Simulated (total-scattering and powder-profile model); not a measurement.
# GaFe₃: one structure, two pair distribution functions

GaFe₃ in the cubic space group Fm3̄m, a = 5.783 Å (computed by DFT). Both functions were computed from this structure, cut at Q = 25 Å⁻¹.

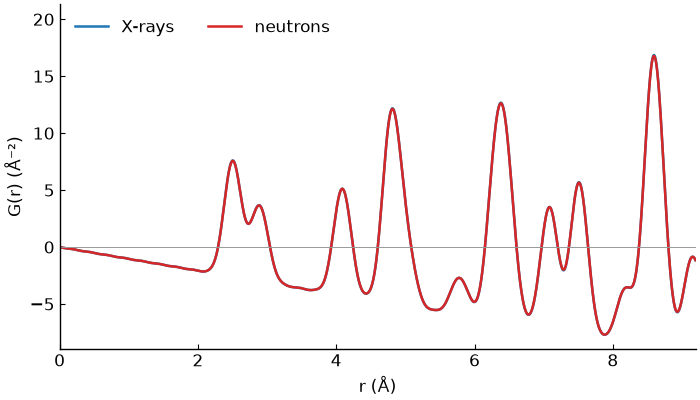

Every pair of atoms contributes at the same distance to both curves, but not with the same weight, since it counts by the product of what both atoms scatter. Ga–Ga pairs, nearest at 4.09 Å, have a weight of 1.29 with X-rays and 0.67 with neutrons (1 would be a pair of average scatterers). X-rays weigh atoms by their electrons (Ga 31 and Fe 26), neutrons by nuclear scattering lengths (Ga 7.3 fm and Fe 9.4 fm). The run says nothing on whether this crystal structure is the stable one.
